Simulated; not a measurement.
# CH3BClFO: a spread of methods and bases

How do the results and run time of CH3BClFO respond when the settings are drawn wide?

Method: the settings change from run to run; program: unnamed code, Gaussian basis.

### Step 1. The geometry

The geometry comes from an earlier relaxation with PBE0-D4 in a triple-zeta def2 set; it is a stationary point, not always the lowest conformer.

8 atoms, charge 0, spin multiplicity 1.

Atoms are counted from 1 here; the program's logs count them from 0.

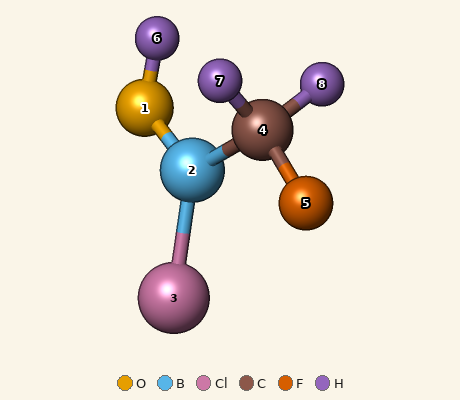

The structure; oxygen amber, boron blue, chlorine pink, carbon brown, fluorine orange, hydrogen purple; atoms are numbered from 1 in the order of the file.

### Step 2. r2SCAN/6-31G

Options: charge -1, multiplicity 2, finite nuclei, high accuracy.

The input, in.yaml:

```yaml
crystal:
  periodic: [false, false, false]
  atoms:
    - {symbol: O, position_ang: [0.296110, 1.251191, 1.152086]}
    - {symbol: B, position_ang: [0.348905, -0.006279, 0.667349]}
    - {symbol: Cl, position_ang: [1.129357, -1.220501, 1.654513]}
    - {symbol: C, position_ang: [-0.269089, -0.374145, -0.739894]}
    - {symbol: F, position_ang: [-0.136991, -1.700877, -1.087991]}
    - {symbol: H, position_ang: [-0.142205, 1.882852, 0.575222]}
    - {symbol: H, position_ang: [0.205134, 0.233268, -1.523746]}
    - {symbol: H, position_ang: [-1.339019, -0.122609, -0.753337]}
basis:
  gaussian: {orbitals: 6-31G, nuclear_model: gaussian}
total_charge: -1
magnetization: {spin_polarized: true, initial_magnetization: 1}
hamiltonian: {xc: {name: r2SCAN}}
accuracy: high
output: {forces: true}
```

Run with:

```sh
$ dft run in.yaml --threads 2 --pin off --events-out ev --progress --plain --max-ram 4352MiB
```

What it wrote:

```text
Functional definition: r2SCAN
  name "r2SCAN"
  cite "Furness, Kaplan, Ning, Perdew & Sun, J. Phys. Chem. Lett. 11, 8208 (2020) doi:10.1021/acs.jpclett.0c02405"
  cite "Furness, Kaplan, Ning, Perdew & Sun, J. Phys. Chem. Lett. 11, 9248 (2020) doi:10.1021/acs.jpclett.0c03077"
  parent r2scan
  parameter k0 = 0.174
  parameter k1 = 0.065
  parameter a1 = 4.9479
  exchange = r2scan_x(k0 = k0, k1 = k1, a1 = a1)
  correlation = r2scan_c
1317 factors; integrals over basis functions are off by at most 4.0e-9 eV
mean field evaluation 1: about -19039.7584 eV, gradient 2.4e1 eV
mean field evaluation 2: about -19036.5832 eV, gradient 3.8e1 eV
mean field evaluation 4: about -19041.9398 eV, gradient 1.7e0 eV
mean field evaluation 8: about -19041.9410 eV, gradient 1.6e-1 eV
mean field evaluation 16: about -19041.9411 eV, gradient 1.4e-4 eV
mean field -19041.94114805 eV, -699.7784300997 hartree, gradient 4.7e-8 eV, S^2 0.755992; 1 other end points of the search recorded, 0 dependent functions left out
the calculation of the forces begins
reference -19041.94114915 eV, -699.7784301401 hartree; 25, 24 occupied and 30, 31 virtual orbitals, 1317 factors
Total energy: -19041.94114915 eV, -699.7784301401 hartree
Atom 0 at     0.296110     1.251191     1.152086 Å, force    -0.009244     4.667747     2.169011 eV/Å
Atom 1 at     0.348905    -0.006279     0.667349 Å, force    -1.054642    -2.805190    -3.394587 eV/Å
Atom 2 at     1.129357    -1.220501     1.654513 Å, force     1.609114    -2.374462     2.089970 eV/Å
Atom 3 at    -0.269089    -0.374145    -0.739894 Å, force     0.423796     2.269050     1.884845 eV/Å
Atom 4 at    -0.136991    -1.700877    -1.087991 Å, force     0.178844    -2.634928    -0.862434 eV/Å
Atom 5 at    -0.142205     1.882852     0.575222 Å, force    -0.217602     0.336411    -0.269190 eV/Å
Atom 6 at     0.205134     0.233268    -1.523746 Å, force     0.025981     0.377247    -1.060868 eV/Å
Atom 7 at    -1.339019    -0.122609    -0.753337 Å, force    -0.956248     0.164126    -0.556748 eV/Å
Dipole moment:    -0.270525     0.312123    -0.394820 e Å
```

Run time: 9.5 s. Hardware: 2 threads of Arm Neoverse V2, shared host; peak memory 0.38 GiB.

Largest force 5.147 eV/Å, ⟨S²⟩ 0.756.

### Step 3. B2GP-PLYP/def2-TZVPP

This run has the search for lower states set to off.

in.yaml: that of step 2 with these lines changed.

```diff
@@ -12,7 +12,5 @@
 basis:
-  gaussian: {orbitals: 6-31G, nuclear_model: gaussian}
-total_charge: -1
-magnetization: {spin_polarized: true, initial_magnetization: 1}
-hamiltonian: {xc: {name: r2SCAN}}
-accuracy: high
+  gaussian: {orbitals: def2-TZVPP}
+hamiltonian: {xc: {name: B2GP-PLYP}}
+scf: {lower_state_search: off}
 output: {forces: true}
```

Launched as before.

What it wrote:

```text
Functional definition: B2GP-PLYP
  name "B2GP-PLYP"
  cite "Karton, Tarnopolsky, Lamère, Schatz & Martin, J. Phys. Chem. A 112, 12868 (2008) doi:10.1021/jp801805p"
  cite "Becke, Phys. Rev. A 38, 3098 (1988) doi:10.1103/PhysRevA.38.3098"
  cite "Lee, Yang & Parr, Phys. Rev. B 37, 785 (1988) doi:10.1103/PhysRevB.37.785"
  parameter a = 0.65
  parameter c = 0.36
  exchange = (1 - a)*b88_x + a*exact_x
  correlation = (1 - c)*lyp_c + c*(mp2_os + mp2_ss)
these checks for a lower state are left out or cut short: starts, cluster_reference, orbital_swaps, neighbouring_geometries, increment
1285 factors; integrals over basis functions are off by at most 1.1e-3 eV
mean field evaluation 1: about -19030.1349 eV, gradient 4.4e1 eV
mean field evaluation 2: about -19030.2784 eV, gradient 4.4e1 eV
mean field evaluation 4: about -19033.5395 eV, gradient 4.1e0 eV
mean field evaluation 8: about -19033.5814 eV, gradient 6.4e-2 eV
mean field evaluation 16: about -19033.5814 eV, gradient 4.8e-5 eV
mean field -19033.58138338 eV, -699.4712144144 hartree, gradient 4.1e-6 eV, S^2 0.000000; 0 other end points of the search recorded, 0 dependent functions left out
9 core orbitals not correlated: weight in the atoms' cores, before any rotation towards them, 1.000 or more for the frozen orbitals, at most 0.000 for the correlated occupied ones
reference -19033.58149549 eV, -699.4712185342 hartree; 15, 15 occupied and 184, 184 virtual orbitals, 1285 factors
second order -29.18081055 eV of doubles, -0.00000000 eV of singles
the calculation of the forces begins
Total energy: -19044.08658729 eV, -699.8572735372 hartree
Atom 0 at     0.296110     1.251191     1.152086 Å, force    -0.083184     0.201341    -0.071443 eV/Å
Atom 1 at     0.348905    -0.006279     0.667349 Å, force     0.009765    -0.108283    -0.030821 eV/Å
Atom 2 at     1.129357    -1.220501     1.654513 Å, force     0.022329    -0.031972     0.029854 eV/Å
Atom 3 at    -0.269089    -0.374145    -0.739894 Å, force    -0.147200     0.378765    -0.120405 eV/Å
Atom 4 at    -0.136991    -1.700877    -1.087991 Å, force     0.022556    -0.176839    -0.036785 eV/Å
Atom 5 at    -0.142205     1.882852     0.575222 Å, force     0.068190    -0.088776     0.093844 eV/Å
Atom 6 at     0.205134     0.233268    -1.523746 Å, force    -0.087048    -0.119430     0.138034 eV/Å
Atom 7 at    -1.339019    -0.122609    -0.753337 Å, force     0.194591    -0.054805    -0.002278 eV/Å
Dipole moment:    -0.278166     0.607581    -0.272382 e Å
Checks for a lower state left out: starts, cluster_reference, orbital_swaps, neighbouring_geometries, increment
```

Run time: 15 s. Hardware: 2 threads of Arm Neoverse V2, shared host; peak memory 0.66 GiB.

Largest force 0.424 eV/Å, dipole 3.47 D.

### Step 4. r2SCAN0/ANO-RCC-VTZP

This run has multiplicity 3, a grid of angular degree 47, D3(BJ) dispersion, high accuracy.

in.yaml: that of step 3 with these lines changed.

```diff
@@ -12,5 +12,5 @@
 basis:
-  gaussian: {orbitals: def2-TZVPP}
-hamiltonian: {xc: {name: B2GP-PLYP}}
-scf: {lower_state_search: off}
-output: {forces: true}
+  gaussian: {orbitals: ANO-RCC-VTZP, final_grid: {core_spheres: 20, valence_spheres: 16, degree: 47}}
+magnetization: {spin_polarized: true, initial_magnetization: 2}
+hamiltonian: {xc: {name: r2SCAN0}, dispersion: d3bj}
+accuracy: high
```

The command is unchanged.

What it wrote:

```text
Warning: the engine holds no damping parameters fitted to this dispersion correction and functional, so the run takes those fitted to r2scan0 beside the three-body term, which d3bj leaves out (hamiltonian.dispersion, under Limitations)
Functional definition: r2SCAN0
  name "r2SCAN0"
  cite "Bursch, Neugebauer, Ehlert & Grimme, J. Chem. Phys. 156, 134105 (2022) doi:10.1063/5.0086040"
  cite "Furness, Kaplan, Ning, Perdew & Sun, J. Phys. Chem. Lett. 11, 8208 (2020) doi:10.1021/acs.jpclett.0c02405"
  cite "Furness, Kaplan, Ning, Perdew & Sun, J. Phys. Chem. Lett. 11, 9248 (2020) doi:10.1021/acs.jpclett.0c03077"
  parent r2scan
  parameter a = 0.25
  parameter k0 = 0.174
  parameter k1 = 0.065
  parameter a1 = 4.9479
  exchange = (1 - a)*r2scan_x(k0 = k0, k1 = k1, a1 = a1) + a*exact_x
  correlation = r2scan_c
3760 factors; integrals over basis functions are off by at most 3.6e-9 eV
mean field evaluation 1: about -19077.9238 eV, gradient 4.4e1 eV
mean field evaluation 2: about -19058.5932 eV, gradient 7.7e1 eV
mean field evaluation 4: about -19085.5355 eV, gradient 8.3e0 eV
mean field evaluation 8: about -19086.1184 eV, gradient 1.1e0 eV
mean field evaluation 16: about -19086.3474 eV, gradient 4.2e-2 eV
mean field evaluation 32: about -19086.3474 eV, gradient 1.0e-4 eV
mean field evaluation 64: about -19086.1936 eV, gradient 4.7e0 eV
mean field -19086.34740695 eV, -701.4103300146 hartree, gradient 8.7e-8 eV, S^2 2.009411; 6 other end points of the search recorded, 0 dependent functions left out
reference -19086.34741361 eV, -701.4103302594 hartree; 25, 23 occupied and 171, 173 virtual orbitals, 3760 factors
Total energy: -19086.39281016 eV, -701.4119985517 hartree
Relativity: scalar
```

Wall time 2.1 min (2 threads of Arm Neoverse V2, shared host); peak memory 1.5 GiB.

⟨S²⟩ 2.009.

### Step 5. RPA/aug-cc-pVDZ

Options: multiplicity 3, correlated electrons set to all.

in.yaml: that of step 4 with these lines changed.

```diff
@@ -12,5 +12,5 @@
 basis:
-  gaussian: {orbitals: ANO-RCC-VTZP, final_grid: {core_spheres: 20, valence_spheres: 16, degree: 47}}
+  gaussian: {orbitals: aug-cc-pVDZ}
 magnetization: {spin_polarized: true, initial_magnetization: 2}
-hamiltonian: {xc: {name: r2SCAN0}, dispersion: d3bj}
-accuracy: high
+hamiltonian: {xc: {name: HSE06}}
+correlation: {method: rpa, electrons: all}
```

Same command.

What it wrote:

```text
Functional definition: HSE06
  name "HSE06"
  cite "Heyd, Scuseria & Ernzerhof, J. Chem. Phys. 118, 8207 (2003) doi:10.1063/1.1564060"
  cite "Krukau, Vydrov, Izmaylov & Scuseria, J. Chem. Phys. 125, 224106 (2006) doi:10.1063/1.2404663"
  cite "Heyd & Scuseria, J. Chem. Phys. 120, 7274 (2004) doi:10.1063/1.1668634"
  cite "Ernzerhof & Perdew, J. Chem. Phys. 109, 3313 (1998) doi:10.1063/1.476928"
  cite "Perdew, Burke & Ernzerhof, Phys. Rev. Lett. 77, 3865 (1996) doi:10.1103/PhysRevLett.77.3865"
  parent pbe
  parameter a = 0.25
  parameter omega = 0.11/bohr
  # The whole range is PBE's own exchange, as in plane waves. The composition of these papers is wPBEh.
  exchange = pbe_x - a*pbe_x_sr(omega) + a*exact_x_sr(omega)
  correlation = pbe_c
1413 factors; integrals over basis functions are off by at most 6.1e-4 eV
191 factors; integrals over basis functions are off by at most 6.2e-7 eV
mean field evaluation 1: about -19022.7608 eV, gradient 4.8e1 eV
mean field evaluation 2: about -19022.8188 eV, gradient 4.8e1 eV
mean field evaluation 4: about -19031.4862 eV, gradient 2.3e1 eV
mean field evaluation 8: about -19034.1855 eV, gradient 1.6e0 eV
mean field evaluation 16: about -19034.2020 eV, gradient 3.4e-3 eV
mean field evaluation 32: about -19034.0895 eV, gradient 6.9e-1 eV
mean field evaluation 64: about -19034.1720 eV, gradient 1.9e0 eV
mean field evaluation 96: about -19024.5728 eV, gradient 2.7e1 eV
mean field evaluation 128: about -19032.7234 eV, gradient 7.0e0 eV
mean field -19034.20204782 eV, -699.4940234117 hartree, gradient 6.3e-6 eV, S^2 2.004865; 10 other end points of the search recorded, 0 dependent functions left out
reference -18991.54788412 eV, -697.9265118080 hartree; 25, 23 occupied and 121, 123 virtual orbitals, 1413 factors
Total energy: -19023.30211499 eV, -699.0934582685 hartree
```

It took 38 s on 2 threads of Arm Neoverse V2, shared host; peak memory 0.7 GiB.

⟨S²⟩ 2.005.

### Step 6. wB97X/def2-TZVP

Options: unrestricted orbitals, atoms shaken by 0.08 Å, high accuracy.

The input, in.yaml:

```yaml
crystal:
  periodic: [false, false, false]
  atoms:
    - {symbol: O, position_ang: [0.222192, 1.221775, 1.117520]}
    - {symbol: B, position_ang: [0.447928, -0.066747, 0.654106]}
    - {symbol: Cl, position_ang: [1.161531, -1.328837, 1.787837]}
    - {symbol: C, position_ang: [-0.287602, -0.512172, -0.675181]}
    - {symbol: F, position_ang: [-0.117125, -1.724621, -0.843575]}
    - {symbol: H, position_ang: [-0.120963, 1.986978, 0.585279]}
    - {symbol: H, position_ang: [0.266634, 0.334846, -1.480280]}
    - {symbol: H, position_ang: [-1.384688, -0.075072, -0.814194]}
basis:
  gaussian: {orbitals: def2-TZVP}
magnetization: {spin_polarized: true, initial_magnetization: 0}
hamiltonian: {xc: {name: wB97X}}
accuracy: high
output: {forces: true}
```

Same command.

What it wrote:

```text
Functional definition: wB97X
  name "wB97X"
  cite "Chai & Head-Gordon, J. Chem. Phys. 128, 084106 (2008) doi:10.1063/1.2834918"
  cite "Becke, J. Chem. Phys. 107, 8554 (1997) doi:10.1063/1.475007"
  parameter omega = 0.3/bohr
  parameter cx = 0.157706
  parameter cx1 = 0.726479
  parameter cx2 = 1.04760
  parameter cx3 = -5.70635
  parameter cx4 = 13.2794
  parameter css1 = -4.33879
  parameter css2 = 18.2308
  parameter css3 = -31.7430
  parameter css4 = 17.2901
  parameter cos1 = 2.37031
  parameter cos2 = -11.3995
  parameter cos3 = 6.58405
  parameter cos4 = -3.78132
  # The coefficients of nought are those of the uniform gas.
  exchange = spin_sum(e_x_unif_sr(omega)*poly(b97_u_x, 1 - cx, cx1, cx2, cx3, cx4)) + cx*exact_x_sr(omega)
      + exact_x_lr(omega)
  correlation = spin_sum(e_c_pw_same_spin*poly(b97_u_same, 1, css1, css2, css3, css4))
      + integral(e_c_pw_opposite_spin*poly(b97_u_opposite, 1, cos1, cos2, cos3, cos4))
3143 factors; integrals over basis functions are off by at most 5.6e-9 eV
407 factors; integrals over basis functions are off by at most 2.1e-9 eV
mean field evaluation 1: about -19046.8705 eV, gradient 3.5e1 eV
mean field evaluation 2: about -19046.7691 eV, gradient 3.8e1 eV
mean field evaluation 4: about -19051.0233 eV, gradient 1.3e0 eV
mean field evaluation 8: about -19051.1479 eV, gradient 6.2e-2 eV
mean field evaluation 16: about -19051.1479 eV, gradient 2.5e-5 eV
mean field -19051.14791760 eV, -700.1167726399 hartree, gradient 5.4e-8 eV, S^2 0.000000; 0 other end points of the search recorded, 0 dependent functions left out
the calculation of the forces begins
reference -19051.14791451 eV, -700.1167725265 hartree; 24, 24 occupied and 155, 155 virtual orbitals, 3143 factors
Total energy: -19051.14791451 eV, -700.1167725265 hartree
Atom 0 at     0.222192     1.221775     1.117520 Å, force     0.740212     0.056400    -0.323223 eV/Å
Atom 1 at     0.447928    -0.066747     0.654106 Å, force    -1.916282     1.414293     1.487542 eV/Å
Atom 2 at     1.161531    -1.328837     1.787837 Å, force    -0.382242     1.415413    -1.113291 eV/Å
Atom 3 at    -0.287602    -0.512172    -0.675181 Å, force    -0.128069     9.639331    -0.043718 eV/Å
Atom 4 at    -0.117125    -1.724621    -0.843575 Å, force     0.289654    -6.609047    -2.467987 eV/Å
Atom 5 at    -0.120963     1.986978     0.585279 Å, force     0.522135    -1.830705     0.505325 eV/Å
Atom 6 at     0.266634     0.334846    -1.480280 Å, force    -0.979035    -2.721434     1.298226 eV/Å
Atom 7 at    -1.384688    -0.075072    -0.814194 Å, force     1.853627    -1.364252     0.657127 eV/Å
Dipole moment:    -0.252004     0.518995    -0.405424 e Å
```

Run time: 56 s. Hardware: 2 threads of Arm Neoverse V2, shared host; peak memory 1.6 GiB.

Largest force 9.640 eV/Å, dipole 3.39 D, ⟨S²⟩ 0.000.

### Step 7. revPBE/pcseg-2

Set apart from the defaults: unrestricted orbitals, atoms shaken by 0.03 Å, high accuracy.

The input, in.yaml:

```yaml
crystal:
  periodic: [false, false, false]
  atoms:
    - {symbol: O, position_ang: [0.233559, 1.275959, 1.139821]}
    - {symbol: B, position_ang: [0.356592, 0.037195, 0.659158]}
    - {symbol: Cl, position_ang: [1.126200, -1.229367, 1.617660]}
    - {symbol: C, position_ang: [-0.266107, -0.366435, -0.701392]}
    - {symbol: F, position_ang: [-0.135509, -1.683073, -1.087476]}
    - {symbol: H, position_ang: [-0.125841, 1.885388, 0.605400]}
    - {symbol: H, position_ang: [0.159525, 0.229731, -1.498217]}
    - {symbol: H, position_ang: [-1.301822, -0.137058, -0.764856]}
basis:
  gaussian: {orbitals: pcseg-2}
magnetization: {spin_polarized: true, initial_magnetization: 0}
hamiltonian: {xc: {name: revPBE}}
accuracy: high
output: {forces: true}
```

Same command.

What it wrote:

```text
Functional definition: revPBE
  name "revPBE"
  cite "Zhang & Yang, Phys. Rev. Lett. 80, 890 (1998) doi:10.1103/PhysRevLett.80.890"
  cite "Perdew, Burke & Ernzerhof, Phys. Rev. Lett. 77, 3865 (1996) doi:10.1103/PhysRevLett.77.3865"
  parameter kappa = 1.245
  parameter beta = 0.06672455060314922
  exchange = pbe_x(kappa = kappa, mu = beta*pi^2/3)
  correlation = pbe_c(beta = beta)
3495 factors; integrals over basis functions are off by at most 7.2e-9 eV
mean field evaluation 1: about -19039.8351 eV, gradient 5.1e1 eV
mean field evaluation 2: about -19013.9038 eV, gradient 9.2e1 eV
mean field evaluation 4: about -19049.6232 eV, gradient 6.4e0 eV
mean field evaluation 8: about -19049.7851 eV, gradient 6.9e-1 eV
mean field evaluation 16: about -19049.7870 eV, gradient 7.0e-5 eV
mean field -19049.78695666 eV, -700.0667582478 hartree, gradient 9.7e-8 eV, S^2 0.000000; 0 other end points of the search recorded, 0 dependent functions left out
the calculation of the forces begins
reference -19049.78696180 eV, -700.0667584367 hartree; 24, 24 occupied and 172, 172 virtual orbitals, 3495 factors
Total energy: -19049.78696180 eV, -700.0667584367 hartree
Atom 0 at     0.233559     1.275959     1.139821 Å, force     2.408253    -2.559869     3.824662 eV/Å
Atom 1 at     0.356592     0.037195     0.659158 Å, force    -0.033603    -1.103922     0.292211 eV/Å
Atom 2 at     1.126200    -1.229367     1.617660 Å, force     0.206474     0.091001     0.292309 eV/Å
Atom 3 at    -0.266107    -0.366435    -0.701392 Å, force     0.475429     0.038983    -0.673869 eV/Å
Atom 4 at    -0.135509    -1.683073    -1.087476 Å, force     0.215265    -1.116597    -0.140617 eV/Å
Atom 5 at    -0.125841     1.885388     0.605400 Å, force    -2.252218     3.673434    -3.238133 eV/Å
Atom 6 at     0.159525     0.229731    -1.498217 Å, force     0.524571     0.581172    -0.599311 eV/Å
Atom 7 at    -1.301822    -0.137058    -0.764856 Å, force    -1.544170     0.395798     0.242748 eV/Å
Dipole moment:    -0.257210     0.627294    -0.264182 e Å
```

It took 20 s on 2 threads of Arm Neoverse V2, shared host; peak memory 0.97 GiB.

Largest force 5.390 eV/Å, dipole 3.49 D, ⟨S²⟩ 0.000.

### Step 8. CCSD(T)/cc-pVDZ

This run has correlated electrons set to all.

The input, in.yaml:

```yaml
crystal:
  periodic: [false, false, false]
  atoms:
    - {symbol: O, position_ang: [0.296110, 1.251191, 1.152086]}
    - {symbol: B, position_ang: [0.348905, -0.006279, 0.667349]}
    - {symbol: Cl, position_ang: [1.129357, -1.220501, 1.654513]}
    - {symbol: C, position_ang: [-0.269089, -0.374145, -0.739894]}
    - {symbol: F, position_ang: [-0.136991, -1.700877, -1.087991]}
    - {symbol: H, position_ang: [-0.142205, 1.882852, 0.575222]}
    - {symbol: H, position_ang: [0.205134, 0.233268, -1.523746]}
    - {symbol: H, position_ang: [-1.339019, -0.122609, -0.753337]}
basis:
  gaussian: {orbitals: cc-pVDZ}
hamiltonian: {xc: {name: HF}}
correlation: {method: ccsd_t, electrons: all}
```

Launched as before.

What it wrote:

```text
Functional definition: HF
  name "HF"
  cite "Fock, Z. Phys. 61, 126 (1930) doi:10.1007/BF01340294"
  parent pbe
  exchange = exact_x
  correlation = 0
844 factors; integrals over basis functions are off by at most 1.1e-3 eV
mean field evaluation 1: about -18996.4781 eV, gradient 3.5e1 eV
mean field evaluation 2: about -18996.6374 eV, gradient 3.5e1 eV
mean field evaluation 4: about -18999.2716 eV, gradient 3.3e0 eV
mean field evaluation 8: about -18999.3136 eV, gradient 1.7e-1 eV
mean field evaluation 16: about -18998.4510 eV, gradient 1.9e1 eV
mean field -18999.31376025 eV, -698.2119024916 hartree, gradient 1.5e-6 eV, S^2 0.000000; 0 other end points of the search recorded, 0 dependent functions left out
reference -18999.31376025 eV, -698.2119024916 hartree; 24, 24 occupied and 65, 65 virtual orbitals, 844 factors
second order -20.09088749 eV of doubles, -0.00000000 eV of singles
cycle   1  -20.51335700 eV  change   -4.2e-1 eV  update   9.4e-2
cycle   2  -20.93352320 eV  change   -4.2e-1 eV  update   2.6e-2
cycle   3  -21.04205122 eV  change   -1.1e-1 eV  update   1.4e-2
cycle   4  -21.03461069 eV  change    7.4e-3 eV  update   3.4e-3
cycle   5  -21.03323009 eV  change    1.4e-3 eV  update   1.4e-3
cycle   6  -21.03356842 eV  change   -3.4e-4 eV  update   4.3e-4
cycle   7  -21.03336247 eV  change    2.1e-4 eV  update   1.3e-4
cycle   8  -21.03331681 eV  change    4.6e-5 eV  update   4.7e-5
perturbative correction -0.49264145 eV, -0.0181042392 hartree
Total energy: -19020.83971850 eV, -699.0029668667 hartree
```

Wall time 13 s (2 threads of Arm Neoverse V2, shared host); peak memory 0.46 GiB.

T1 0.010.

[end of part 1 of 2]
